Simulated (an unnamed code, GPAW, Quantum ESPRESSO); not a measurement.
# Angle-resolved view of bilayer T-TaS2, part 7 of 9

Wanted: the bands by layer, the work function or ionisation potential, and valence spectra of bilayer T-TaS2. The plain 1×1 cell leaves out the charge-density wave that the real sheet forms.

unnamed code, Quantum ESPRESSO 7.5 and GPAW 26.7.0; DFT, PBE, plane-wave PAW, default files, scalar-relativistic (the session's first sound run).

So far, work function, upper face (eV): step 3 (relaxation, PBE) 5.07; step 4 (layer-resolved bands, DOS and potential, PBE) 5.12; step 5 (with spin–orbit coupling, PBE spin-orbit) 5.12; step 7 (Quantum ESPRESSO: planar potential) 5.11.

### Step 10. The same cell in GPAW

This step: DFT, PBE, PAW datasets of GPAW, plane waves, scalar-relativistic (GPAW 26.7.0).

GPAW, with its own PAW datasets and plane waves, is a further check on the main run's cell.

Input file run.py:

```python
import json
import numpy as np
from ase import Atoms
from ase.parallel import paropen
from gpaw import GPAW, PW, FermiDirac, Mixer, MixerDif, setup_paths

atoms = Atoms(['S', 'Ta', 'S', 'S', 'Ta', 'S'],
              cell=[[3.35, 0.0, 0.0], [-1.675, 2.901185, 0.0], [0.0, 0.0, 23.79]],
              scaled_positions=[[0.333333, 0.666667, 0.684942], [0.0, 0.0, 0.620297], [0.666667, 0.333333, 0.55587], [0.333333, 0.666667, 0.44413], [-0.0, -0.0, 0.379703], [0.666667, 0.333333, 0.315058]],
              pbc=(True, True, True))
params = dict(mode=PW(420),
              xc='PBE',
              kpts={'size': (12, 12, 1), 'gamma': True},
              occupations=FermiDirac(0.02),
              nbands=-8,
              maxiter=200,
              txt='gs.txt',
              mixer=Mixer(0.05, 8, 80))
atoms.calc = calc = GPAW(**params)
atoms.get_potential_energy()
ef = calc.get_fermi_level()
nk, ns = len(calc.get_ibz_k_points()), calc.get_number_of_spins()
out = dict(free=atoms.get_potential_energy(force_consistent=True), ef=ef, nel=calc.get_number_of_electrons(), cell=atoms.cell[:], frac=atoms.get_scaled_positions(wrap=False),
           eig=[[calc.get_eigenvalues(k, s) for k in range(nk)] for s in range(ns)], forces=atoms.get_forces(apply_constraint=False))
out['v'] = calc.get_electrostatic_potential().mean(axis=(0, 1))
out['site_potential'] = calc.get_atomic_electrostatic_potentials()
dos = calc.dos(shift_fermi_level=False)
e = ef + np.arange(-30, 12, 0.05)
out['e'], out['dos'] = e - ef, dos.raw_dos(e, width=0.12)
kpts = [[0.333333, 0.333333, 0.0], [0.316667, 0.316667, 0.0], [0.3, 0.3, 0.0], [0.283333, 0.283333, 0.0], ..., [0.35, 0.3, 0.0]]  # list cut here
bands = calc.fixed_density(kpts=kpts, symmetry='off', txt='bands.txt', convergence={'bands': -2})
out['band_e'] = [[bands.get_eigenvalues(k, s) for k in range(len(kpts))] for s in range(ns)]
bands.write('bands.gpw', mode='all')
with paropen('out.json', 'w') as f:
    json.dump(out, f, default=lambda a: a.tolist())
```

The run is started by

```console
$ OMP_NUM_THREADS=1 mpirun -n 4 gpaw python run.py > run.log
```

Numbers of over 12 decimals in the logs are rounded to 6 here.

The program printed:

```text
__  _  _
 | _ |_)|_||  |
 |__||  | ||/\| - 26.7.0

units:  Angstrom and eV
cores:  4
OpenMP: True

Versions:

Paths:

Git-hashes:

OMP_NUM_THREADS: 1

Environment variables:
  GPAW_CPUPY:          False
  GPAW_DEBUG:          False
  GPAW_MPI_BACKEND:    cgpaw
  GPAW_MPI_OPTIONS:    None
  GPAW_NO_C_EXTENSION: False
  GPAW_NO_GPU_MPI:     False
  GPAW_TRACE:          False
  GPAW_USE_GPUS:       False

Input parameters:
  mode=PW(ecut=420.0),
  kpts=MonkhorstPack(size=(12, 12, 1), gamma=True),
  maxiter=200,
  mixer=Pulay(name='pulay', nmaxold=8, beta=0.05, weight=80, sigma=0.015, g_ss=None),
  nbands=-8,
  occupations=Occupations(name='fermi-dirac', width=0.02, fixmagmom=False),
  xc=XC(name='PBE')

Diagonalizing LCAO Hamiltonian
Converting LCAO to pw mode

         S

       Ta
            S

         S

       Ta
            S

Atoms  # Å, Bohr magnetons
|   | symbol |         x |        y |         z |    initial magnetic moments |
|---|--------|-----------|----------|-----------|-----------------------------|
| 0 |      S | -0.000002 | 1.934124 | 16.294770 | ( 0.0000,  0.0000,  0.0000) |
| 1 |     Ta |  0.000000 | 0.000000 | 14.756866 | ( 0.0000,  0.0000,  0.0000) |
| 2 |      S |  1.675002 | 0.967061 | 13.224147 | ( 0.0000,  0.0000,  0.0000) |
| 3 |      S | -0.000002 | 1.934124 | 10.565853 | ( 0.0000,  0.0000,  0.0000) |
| 4 |     Ta |  0.000000 | 0.000000 |  9.033134 | ( 0.0000,  0.0000,  0.0000) |
| 5 |      S |  1.675002 | 0.967061 |  7.495230 | ( 0.0000,  0.0000,  0.0000) |

Unit cell  # Å
| periodic |         x |        y |         z |   lengths |     angles |
|----------|-----------|----------|-----------|-----------|------------|
|      yes |  3.350000 | 0.000000 |  0.000000 |  3.350000 |  90.000000 |
|      yes | -1.675000 | 2.901185 |  0.000000 |  3.350000 |  90.000000 |
|      yes |  0.000000 | 0.000000 | 23.790000 | 23.790000 | 120.000001 |

Number of symmetries: 2
Symmetry operations  # r_c * U_cc + t_c -> r_c
|   | kind |            matrix            |
|---|------|------------------------------|
| 0 |  E   |  1, 0, 0,  0, 1, 0,  0, 0, 1 |
| 1 |  i   | -1, 0, 0,  0,-1, 0,  0, 0,-1 |

BZ-sampling:
  Number of BZ points: 144
  Number of IBZ points: 74

  Monkhorst-Pack size: [12, 12, 1]
  Monkhorst-Pack shift: [0.041667, 0.041667, 0.0]

K-points  # in reciprocal-cell coordinates
|     |                                coordinates |     weight |
|-----|--------------------------------------------|------------|
|   0 | ( -0.00000000,  -0.00000000,   0.00000000) | 0.00694444 |
|   1 | ( -0.00000000,   0.08333333,   0.00000000) | 0.01388889 |
|   2 | ( -0.00000000,   0.16666667,   0.00000000) | 0.01388889 |
|   3 | ( -0.00000000,   0.25000000,   0.00000000) | 0.01388889 |
|   4 | ( -0.00000000,   0.33333333,   0.00000000) | 0.01388889 |
|   5 | ( -0.00000000,   0.41666667,   0.00000000) | 0.01388889 |
|   6 | ( -0.00000000,   0.50000000,   0.00000000) | 0.00694444 |
|   7 | (  0.08333333,  -0.41666667,   0.00000000) | 0.01388889 |
|   8 | (  0.08333333,  -0.33333333,   0.00000000) | 0.01388889 |
|   9 | (  0.08333333,  -0.25000000,   0.00000000) | 0.01388889 |
| ... |                                            |            |
|  73 | (  0.50000000,   0.50000000,   0.00000000) | 0.00694444 |

Plane wave coefficients: 4567
Cutoff: 420.0 eV

Spin-components: 1 (collinear spins)
Bands:           33
Projectors:      32
Spin-degeneracy: 2
Datatype:        complex128

  Storage: CPU
  Wave functions: 178_441_824 bytes (44_610_456 per core)
  Projectors: 140_590_528 bytes (35_147_632 per core)

Parallelization:
  kpt:    4
  domain: 1
  band:   1

Density:
  Valence electrons: 50.0
  Components: 1
  Grid points: [ 16  16 120]
  Charge: 0.0  # |e|

Potential:
  Grid points: [ 16  16 120]

species:
  S:
    name:    Sulfur
    Z:       16.0
    valence: 6
    core:    10
    charge:  0.0  # [|e|]
    file:    S.PBE.gz
    compensation charges:
      type: gauss
      rc: 0.24  # [Å]
      lmax: 2
    cutoffs:
      filter: 1.77  # [Å]
      core: 1.66  # [Å]
    projectors
    | kind |    occ | energy [eV] | rcut [Å] |
    |------|--------|-------------|----------|
    |   3s |  2.000 |     -17.254 |    0.974 |
    |   3p |  4.000 |      -7.008 |    0.979 |
    |    s |        |       9.957 |    0.974 |
    |    p |        |      20.203 |    0.979 |
    |    d |        |       0.000 |    0.900 |

    Using partial waves for S as LCAO basis

  Ta:
    name:    Tantalum
    Z:       73.0
    valence: 13
    core:    60
    charge:  0.0  # [|e|]
    file:    Ta.PBE.gz
    compensation charges:
      type: gauss
      rc: 0.42  # [Å]
      lmax: 2
    cutoffs:
      filter: 2.36  # [Å]
      core: 3.45  # [Å]
    projectors
    | kind |    occ | energy [eV] | rcut [Å] |
    |------|--------|-------------|----------|
    |   5s |  2.000 |     -72.790 |    1.365 |
    |   6s |  2.000 |      -5.429 |    1.365 |
    |   5p |  6.000 |     -39.427 |    1.349 |
    |   6p |  0.000 |      -1.396 |    1.349 |
    |   5d |  3.000 |      -3.603 |    1.307 |
    |    d |        |      23.609 |    1.307 |

    Using partial waves for Ta as LCAO basis

Reference energy: -891775.362392  # eV

eigensolver:
  PPCG
  Converge bands: occupied
  niter=2

density mixing:
  Pulay-Mixer
  Linear mixing parameters: 0.05
  Old densities: 8
  Fourier metric: weight=80, sigma=0.015

occupation numbers:
  Fermi-Dirac:
    width: 0.0200  # eV

poisson solver:
  ecut: 3360.0  # eV

xc functional:
  name: PBE with 2 nearest neighbor stencil

convergence criteria:
- Maximum [total energy] change in last 3 cyles: 0.0005 eV / valence electron
- Maximum integral of absolute [dens]ity change: 0.0001 electrons / valence electron
- Maximum integral of absolute [eigenst]ate change: 4e-08 eV^2 / valence electron
maximum number of iterations: 200

SCF iterations
|iter     |      energy | eigst |  dens |
|---------|-------------|-------|-------|
|iter:   1|  -43.229277 | +0.24 |       |
|iter:   2|  -43.059159 | -1.25 | -1.10 |
|iter:   3|  -42.384374 | -1.26 | -1.16 |
|iter:   4|  -42.256552 | -1.90 | -1.39 |
|iter:   5|  -42.212296 | -1.98 | -1.52 |
|iter:   6|  -42.226235 | -2.53 | -1.74 |
|iter:   7|  -42.216316c| -2.56 | -1.87 |
|iter:   8|  -42.218575c| -2.97 | -1.90 |
|iter:   9|  -42.218508c| -4.30 | -2.80 |
|iter:  10|  -42.218405c| -4.62 | -2.81 |
|iter:  11|  -42.218330c| -4.57 | -3.04 |
|iter:  12|  -42.218331c| -5.52 | -3.55 |
|iter:  13|  -42.218332c| -5.72 | -3.65 |
|iter:  14|  -42.218332c| -6.36 | -4.09c|
|iter:  15|  -42.218332c| -6.61 | -4.12c|
|iter:  16|  -42.218332c| -7.03 | -4.54c|
|iter:  17|  -42.218332c| -7.43c| -4.90c|

Converged in 17 steps
Energy contributions relative to reference atoms: (reference = -891775.362392)

Energy contributions:
  Kinetic:          41.370405
  Coulomb:         -45.120578
  Zero:             -0.268078
  External:          0.000000
  Xc:              -38.197786
  Entropy:          -0.004588
  Spinorbit:         0.000000
  ----------------------------
  Free energy:     -42.220626
  Extrapolated:    -42.218332

dipole moment: (-12.034188, -20.843824, -0.000024)  # |e|*Ang

Fermi level: 1.366
Eigenvalues  # (at kpt = [-0.000, -0.000, 0.000])
| band index |      eig [eV] | occ [0-2] |
|------------|---------------|-----------|
|          0 |       -67.308 |     2.000 |
|        ... |               |           |
|         16 |        -2.419 |     2.000 |
|         17 |        -2.419 |     2.000 |
|         18 |        -1.826 |     2.000 |
|         19 |        -0.518 |     2.000 |
|         20 |         0.570 |     2.000 |
|         21 |         0.570 |     2.000 |
|         22 |         0.695 |     2.000 |
|         23 |         0.695 |     2.000 |
|         24 |         1.503 |     0.002 |
|         25 |         1.503 |     0.002 |
|         26 |         1.526 |     0.001 |
|         27 |         1.526 |     0.001 |
|         28 |         1.612 |     0.000 |
|         29 |         2.241 |     0.000 |
|         30 |         5.201 |     0.000 |
|         31 |         5.201 |     0.000 |
|         32 |         5.515 |     0.000 |

No gap
No difference between direct/indirect transitions

Forces  # eV/Ang
|        x |        y |        z |
|----------|----------|----------|
|  0.00001 |  0.00000 |  0.21592 |  # S    0
|  0.00000 | -0.00000 |  0.04699 |  # Ta   1
| -0.00002 |  0.00000 |  0.01926 |  # S    2
|  0.00002 | -0.00000 | -0.01926 |  # S    3
| -0.00000 |  0.00000 | -0.04699 |  # Ta   4
| -0.00001 | -0.00000 | -0.21592 |  # S    5

  Forces:  0.218  #

Max RSS: 356.496  # MiB
```

Numbers from this step:

```
free energy               : -42.22 eV
Fermi energy              : 1.366 eV
work function, upper face : 5.127 eV
work function, lower face : 5.127 eV
DOS at the Fermi level    : 3.004 states/eV/cell
```

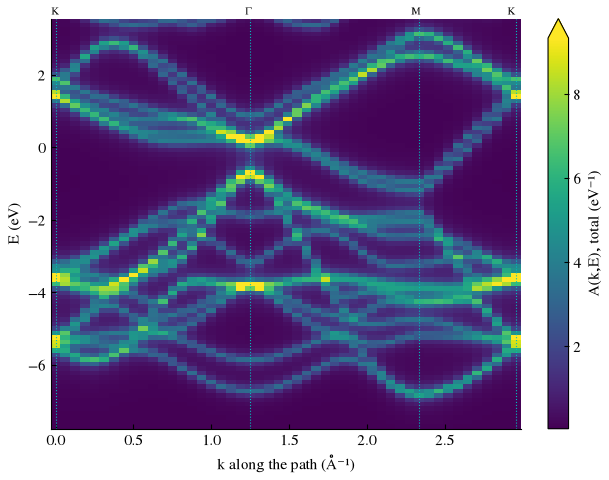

A(k,E), total over k along the path and E. Zero: Fermi level.

Peaks of A(k,E) at the labelled points: for each region the eleven nearest the zero at most, each over 6 % of that point's highest, and the highest may be left out; weight and spread sum the levels within three half widths or 0.3 eV, so near peaks share levels. Peaks of the spectral function, the first 40 of 74 rows:

```
point  weight on  E (eV)  A (1/eV)  weight near the peak  rms spread of levels (eV)
    K      total   -5.44     9.554                     6                      0.138
    K      total   -5.24      9.68                     5                      0.104
    K      total   -3.66      11.6                     5                      0.079
    K      total   -3.26     4.472                     3                       0.13
    K      total    1.44     12.72                     4                      0.018
    K      total    1.86     7.064                     2                          0
    K        top   -5.22      3.86                 1.525                      0.084
    K        top   -3.66      3.63                 1.646                       0.08
    K        top   -3.54     3.337                 1.646                       0.08
    K        top   -3.26     1.229                 0.986                      0.119
    K        top    1.44      5.06                 1.595                      0.018
    K        top    1.86     2.706                 0.763                          0
    K     middle   -5.44      5.84                 2.492                      0.092
    K     middle   -3.68     4.348                 1.709                      0.074
    K     middle   -3.24     2.035                 1.028                      0.138
    K     middle    1.44     2.599                  0.81                      0.016
    K     middle    1.86     1.652                 0.475                          0
    Γ      total   -6.72     3.238                     1                          0
    Γ      total   -5.86     3.273                     1                          0
    Γ      total    -3.8     12.57                     4                      0.015
    Γ      total    -3.2     3.572                     1                          0
    Γ      total   -1.88     3.375                     1                          0
    Γ      total   -0.76     9.423                     4                      0.063
    Γ      total    -0.7     9.445                     4                      0.063
    Γ      total    0.16      14.5                     5                       0.04
    Γ      total    0.88     3.552                     1                          0
    Γ        top   -6.72     1.037                 0.319                          0
    Γ        top   -5.86      1.28                 0.393                          0
    Γ        top    -3.8     4.397                 1.401                      0.015
    Γ        top    -3.2      1.15                 0.319                          0
    Γ        top   -1.88      1.11                  0.33                          0
    Γ        top   -0.76     2.552                 1.074                      0.063
    Γ        top    -0.7     2.569                 1.074                      0.063
    Γ        top    0.16     5.721                 1.962                      0.038
    Γ        top    0.88     0.944                 0.253                          0
    Γ     middle   -6.72     1.163                 0.361                          0
    Γ     middle   -5.86     0.713                 0.214                          0
    Γ     middle    -3.8     3.774                 1.199                      0.015
    Γ     middle    -3.2     1.272                 0.362                          0
    Γ     middle   -1.88     1.155                  0.34                          0
```

The planar mean, electrostatic potential oscillates, so the rows of the table below give means over windows of 1.88 Å about each position, cut where the curve ends. Its maxima inside the range that stand out by 2 % of the span (Å: eV): 8.1: -6.71, 9.9: -6.83, 11.9: 3.71, 13.9: -6.83, 15.7: -6.71. Its minima: 7.5: -17.0, 9.0: -21.3, 10.5: -17.0, 13.3: -17.0, 14.8: -21.3, 16.3: -17.0.

From the Fermi level. The planar mean, electrostatic potential by z; means over each step:

```
z (Å)  planar mean, electrostatic potential (eV)
 0.94                                       5.13
 2.82                                       5.13
 4.70                                       5.11
 6.58                                      -1.02
 8.46                                      -13.9
10.34                                      -9.92
12.22                                     -0.890
14.10                                      -14.0
15.98                                      -10.5
17.86                                       4.06
19.74                                       5.12
21.62                                       5.13
23.50                                       5.13
```

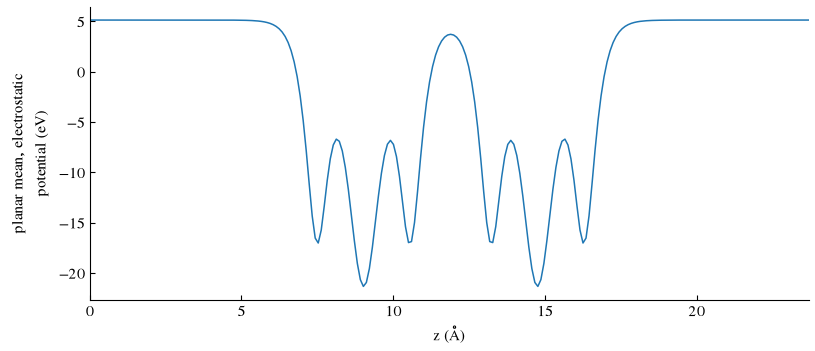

Planar mean, electrostatic potential against z.

The DOS has structure finer than the step of the table below, so its rows give means over 1 eV, whole bins alone (the curve runs from -16.1 to 3.05 eV). Peaks (eV: height): -13.1: 8.82, -5.2: 6.86, -3.9: 12.0, -2.5: 7.95, 1.6: 4.05, 2.4: 5.09, 2.9: 5.24.

DOS against E, zero at the Fermi level; means over each step:

```
E (eV)  DOS (states/eV/cell)
   -15                 0.284
   -14                  1.47
   -13                  6.15
   -12                0.0976
   -11                     0
   -10                     0
    -9                     0
    -8                     0
    -7                 0.576
    -6                  2.90
    -5                  4.89
    -4                  7.29
    -3                  4.40
    -2                  3.57
    -1                  1.20
     0                  2.64
     1                  2.87
     2                  3.53
```

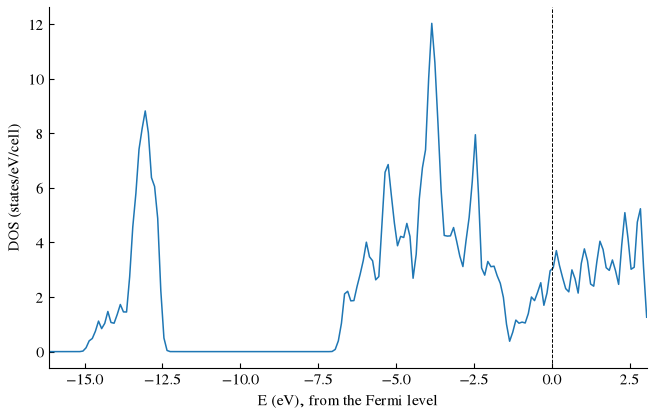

DOS against E.

Levels are drawn here with a half width of 0.1 eV, so heights of A(k,E) don't compare between steps with other widths.

[end of part 7 of 9]

[Logs are printed without paths, hosts, clocks, repeated set-up lines and the standing remarks that a program may print on its own settings, such as how far it seeks lower states.]

[Hosts, paths, dates, database ids (printed as entryN), source tags and the programs' standing remarks are cut or masked in the printed files.]

[Maps of the electrostatic potential energy from the unnamed code leave out the sawtooth potential of an applied field or a dipole correction, so their vacuum need not be flat; work functions include it.]
